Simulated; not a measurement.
# As on the Ca site in CaF₂: how the atoms around it move

As on the Ca site in CaF₂, a crystal with space group Fm3̄m: charge state −1, in a supercell of 81 atoms whose total spin moment was set to 2 μB. The atoms were relaxed with PBEsol.

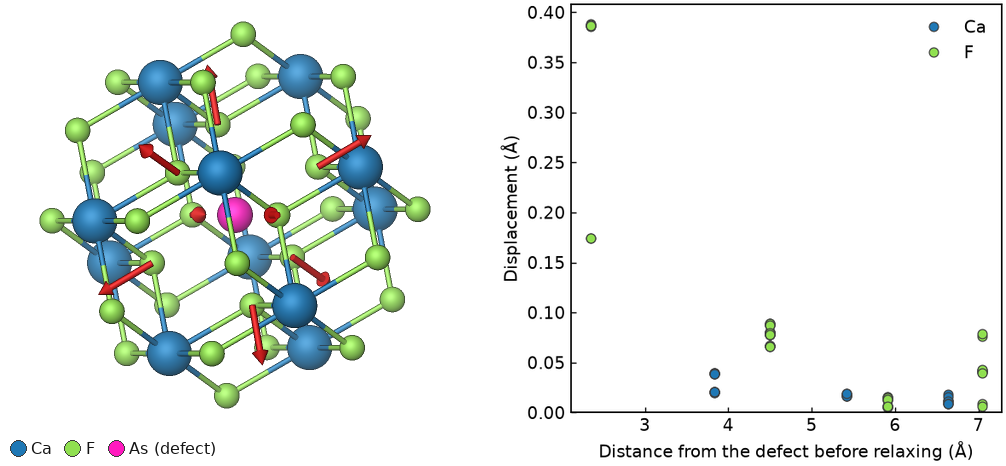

Left: the surroundings of the defect before relaxing, with arrows 4 times as long as the displacements. Right: how far each other atom moves.

The nearest neighbours of the As atom are eight F. Some of them move toward it and others away: F from 2.35 Å to 2.17–2.73 Å. The largest displacement of another atom is 0.39 Å; beyond 5.7 Å, half the shortest distance between a defect and its periodic image, no atom moves by more than 0.08 Å.

Cost of the run (relaxation of atoms, PBEsol, spin-polarised, Ca26AsF54, 81 atoms, charge -1, k-mesh 1×1×1, cutoff 420 eV): 6.2 min of wall time on 4 threads of Arm Neoverse V2, shared host.
